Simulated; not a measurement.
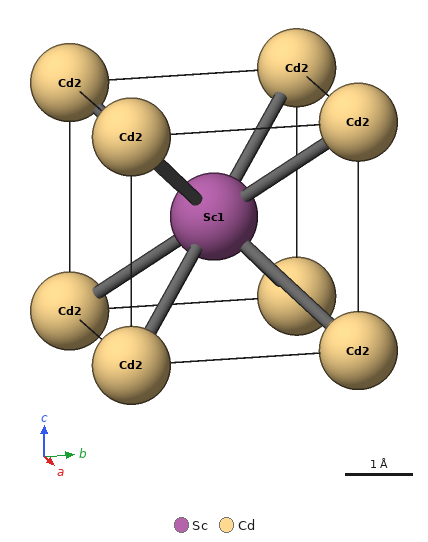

*The structure as given in the input (ball-and-stick view of the cell of the calculation, seen slightly off an axis; atoms are numbered from 1 in the order of the input).*

Near neighbours in the crystal (not all of them lie inside the picture): Sc has 8 Cd at 3.05 Å; Cd has 8 Sc at 3.05 Å.

# Single-point calculation of ScCd

The run: single-point calculation of ScCd (2 atoms in the cell). Method and program: DFT RPBE, scalar-relativistic, plane waves, PAW, no spin polarisation.

The structure derives from a Materials Project entry. It belongs to a series of runs on one base structure; here: as before, with the keys of group mixing set back to the reference's. Figures and captions count atoms from 1; the log counts them from 0 in places.

## Input
```yaml
crystal:
  lattice:
    - [3.52625559, 0.0, 0.0]
    - [0.0, 3.52625559, 0.0]
    - [0.0, 0.0, 3.52625559]
  atoms:
    - { symbol: Sc, position: [0.5, 0.5, 0.5] }
    - { symbol: Cd, position: [0.0, 0.0, 0.0] }
basis:
  ecutwfc: 420
kpoints:
  mp_grid: { grid: [4, 4, 4] }
hamiltonian:
  xc: rpbe
scf:
  occupations: { method: gaussian, width: 0.1 }
  max_iter: 72
output:
  forces: true
  stress: true
  eigenvalues: true
accuracy: high
```

Run on 1 thread of an x86-64 CPU, shared host.

Launch command:
```bash
dft run input.yaml --threads 1 --pin off --max-ram 1331MiB --backend cpu --events-out ev --progress --plain --runs-dir out
```

## Output
```
Engine: dft, x86_64-unknown-linux-gnu
Pseudopotentials: kind: paw
Pseudopotential: Sc, paw, valence charge 11, recommended cutoff 420 eV (normal), Sc.paw
Pseudopotential: Cd, paw, valence charge 20, recommended cutoff 420 eV (normal), Cd.paw
Functional definition: RPBE
  parameter kappa = 0.804
  parameter beta = 0.06672455060314922
  exchange = rpbe_x(kappa = kappa, mu = beta*pi^2/3)
  correlation = pbe_c(beta = beta)
Crystal: 2 atoms, lattice volume = 43.847 Å³
Basis set: ecut = 420 eV, 847 PW (Γ), exchange–correlation on 54×54×54 points (8 copies of the dense FFT grid, shifted against one another)
Bands: 20, of which v1, the nominal top of the filled ones, is band 16 counted from 1 (15 counted from 0)
Symmetry: 48 space group operations
Space group: Pm-3m (ITA 221), of the structure as read, at distance tolerance 3.5e-5 Å
k-points: 10 of 64
Non-local potential: Sc, projectors of the file, l = 0: 3, l = 1: 2, l = 2: 3, l = 3: 1
Non-local potential: Cd, projectors of the file, l = 0: 3, l = 1: 2, l = 2: 2, l = 3: 1
PAW form: soft (Blöchl's): semilocal exchange-correlation on the pseudo side does not see the compensation charge
PAW frozen core: Sc, regenerated for the run's functional, and the local potential with it (the file was generated under x = pbe(κ = 0.804, μ = 0.2195149727645171), c = pbe(β = 0.06672455060314922))
PAW frozen core: Cd, regenerated for the run's functional, and the local potential with it (the file was generated under x = pbe(κ = 0.804, μ = 0.2195149727645171), c = pbe(β = 0.06672455060314922))
PAW one-centre angular grid: Sc, 590 points (default); XC on 64 Gauss nodes
PAW one-centre angular grid: Cd, 590 points (default); XC on 64 Gauss nodes
Initial density: superposition of atomic densities (neutral atoms: chi_scale 0, normalization atom), corrected by the library's trained network
Initial wavefunctions: pseudopotential atomic-orbital guess
Functional: x = rpbe, c = pbe(β = 0.06672455060314922)
SCF iter   1: F=—  HF=-10403.246311 eV  |F-HF|=—  |Δ(HF+E_count)|=         —  Δρ=4.83e-3  dr2=8.53e-3  ethr=1.77e-3  ⟨swp⟩=3.8  Hψ=751  notcnv=0
preconditioner: auto → Resta (q_TF=auto, 2.575 Å⁻¹)  ε∞=7.8  [insulator: Δε(μ)=0.372 eV  Ē_g=8.357 eV  σ=0.100 eV  W_gap=0.67  n_scr=18 (ndim 8)  ℏωp=21.7 eV  f_vac=0.000  D(μ)=5.09/eV (n_scr^D=80)  ε∞_Penn≈7.8]
SCF iter   2: F=—  HF=-10403.245287 eV  |F-HF|=—  |Δ(HF+E_count)|=   1.02e-3  Δρ=2.21e-3  dr2=1.19e-3  ethr=2.75e-5  ⟨swp⟩=2.3  Hψ=330  notcnv=0  defer=1
SCF iter   3: F=—  HF=-10403.245522 eV  |F-HF|=—  |Δ(HF+E_count)|=   2.35e-4  Δρ=8.75e-4  dr2=1.95e-4  ethr=3.84e-6  ⟨swp⟩=1.9  Hψ=214  notcnv=0  defer=1
SCF iter   4: F=—  HF=-10403.245618 eV  |F-HF|=—  |Δ(HF+E_count)|=   9.63e-5  Δρ=1.62e-4  dr2=9.04e-6  ethr=6.29e-7  ⟨swp⟩=2.0  Hψ=223  notcnv=0  defer=1
SCF iter   5: F=—  HF=-10403.245617 eV  |F-HF|=—  |Δ(HF+E_count)|=   1.24e-6  Δρ=7.45e-5  dr2=2.10e-6  ethr=2.91e-8  ⟨swp⟩=2.0  Hψ=344  notcnv=0  defer=1
iter 6 met the thresholds in force, and the SCF goes on for the forces or the stress (scf.convergence.dr2_threshold)
SCF iter   6: F=-10403.245617 eV  HF=-10403.245617 eV  |F-HF|=5.60e-10  |Δ(HF+E_count)|=   2.80e-7  Δρ=1.16e-5  dr2=4.61e-8  ethr=3.23e-10  ⟨swp⟩=2.6  Hψ=683  notcnv=0
SCF iter   7: F=—  HF=-10403.245617 eV  |F-HF|=—  |Δ(HF+E_count)|=   1.54e-8  Δρ=2.07e-6  dr2=1.08e-9  ethr=1.49e-10  ⟨swp⟩=2.5  Hψ=259  notcnv=0
SCF iter   8: F=—  HF=-10403.245617 eV  |F-HF|=—  |Δ(HF+E_count)|=  6.89e-10  Δρ=3.68e-7  dr2=4.62e-11  ethr=3.48e-12  ⟨swp⟩=2.0  Hψ=314  notcnv=0
SCF iter   9: F=-10403.245617 eV  HF=-10403.245617 eV  |F-HF|=3.64e-12  |Δ(HF+E_count)|=  1.64e-11  Δρ=6.91e-8  dr2=2.11e-12  ethr=1.00e-12  ⟨swp⟩=3.9  Hψ=566  notcnv=0
SCF 1 converged in 9 iterations: F = -10403.245617 eV  dr2 = 2.11e-12
  greatest PAW one-centre occupation: 1.000 electrons in one spin orbital (limit 2), on the Cd atom at site 1 (counted from 0), in its partial waves of l = 0
```

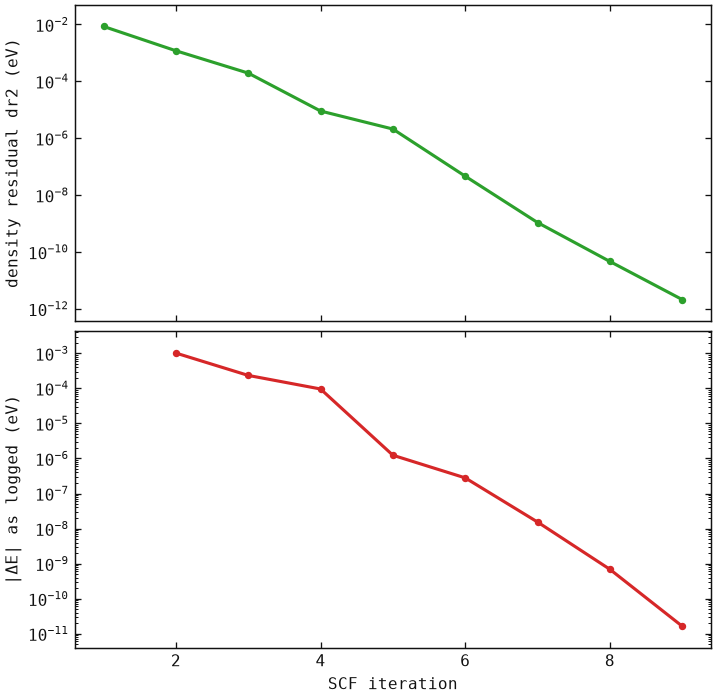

*Convergence of the self-consistent field: density residual dr2 and size of the energy change against the SCF iteration.*

The residual falls at every step.

```
SCF converged after 9 iterations
Free energy (F): -10403.245617 eV
Harris-Foulkes:  -10403.245617 eV  (|F-HF|=3.64e-12)
Internal energy: -10403.220144 eV  (E = F + TS)
E sigma→0 (E₀):  -10403.232880 eV
Entropy (-TS):   -0.025473 eV (-12.737 meV/atom)
Fermi energy:    12.567929 eV
--- Per-component energies (eV) ---
  E_band       = -563.764657
  E_kinetic    = 765.931569
  E_local      = -3983.635944  (includes V_loc(G=0)·N_el)
  E_nonlocal   = 111.467987
  E_hartree    = 1772.832946
  E_xc         = -283.042693
  E_vxc        = -352.657053  (∫ρ·V_xc dr)
  E_paw        = -5047.947442  (= ΣΔE_a)
  E_vpaw       = -650.537100  (= ΣTr[D̂ρ^β])
  E_aug_tail   = 0.000023  (compensation charges beyond the density's cutoff)
  E_ewald      = -3738.662313
  E_core_change = -0.164277  (= ΣΔE_core)
  E_smearing   = -0.025473  (= −TS)
  E_closure    = -0.000000  (closes the sum)
  Σ components = -10403.245617   (vs F -10403.245617, Δ=0.00e0)
--- Forces (eV/Å), atoms counted from 1 ---
  atom   1  Sc     0.00000000    -0.00000000    -0.00000000
  atom   2  Cd    -0.00000000     0.00000000     0.00000000
  max |Σ_I F_I| component: 1.40e-29 eV/Å
--- Stress (GPa, compression-positive) ---
        3.612371       0.000000       0.000000
        0.000000       3.612371       0.000000
        0.000000       0.000000       3.612371
  P = ⅓ Tr σ = 3.6124 GPa (36.124 kbar)
--- Band table (eV; the first three rows and the last of 10) ---
  k-point 0: bands = ["-90.0102", "-51.0438", "-51.0438", "-51.0438", "-37.3371", "-15.8488", "-15.8488", "-15.8488", "3.7989", "3.7989", "4.2275", "4.2275", "4.2275", "5.3807", "12.9219", "12.9219", "15.2078", "15.2078", "15.2078", "17.6506"]
  k-point 1: bands = ["-90.0101", "-51.0455", "-51.0437", "-51.0437", "-37.3333", "-15.9013", "-15.8450", "-15.8450", "3.8429", "3.9767", "4.1669", "4.1669", "4.2454", "6.2526", "12.0514", "12.9329", "14.2883", "14.2883", "15.1675", "15.8424"]
  k-point 2: bands = ["-90.0101", "-51.0473", "-51.0435", "-51.0435", "-37.3294", "-15.9533", "-15.8412", "-15.8412", "3.8875", "4.1076", "4.1076", "4.1404", "4.2634", "8.4818", "9.1258", "12.9444", "13.7352", "13.7352", "15.1270", "15.9619"]
  k-point 9: bands = ["-90.0098", "-51.0467", "-51.0467", "-51.0467", "-37.3150", "-15.9289", "-15.9289", "-15.9289", "3.9041", "3.9041", "3.9041", "4.5102", "4.5102", "11.2360", "11.2360", "11.2360", "13.9828", "15.8232", "15.8232", "17.1954"]
```

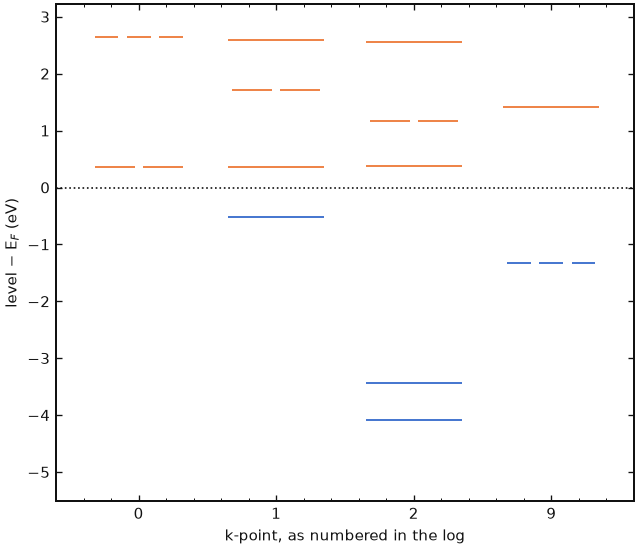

*Kohn–Sham levels near the Fermi level (dotted) at the few k-points that the log prints; levels within 0.02 eV of each other stand side by side.*

The system is metallic on the full mesh.

## Summary

| quantity | value |
| --- | --- |
| outcome | converged |
| space group (tolerance 0.01 Å) | Pm-3m (221) |
| electrons treated | 31 |
| free energy | −10403.2456 eV |
| Fermi energy | 12.568 eV |
| gap on the k-point mesh | none (metallic) |
| pressure | 3.61 GPa |
| largest force (length of the vector) | under 0.001 eV/Å |
| wall time | 2.2 s |
| peak memory | 0.31 GiB |
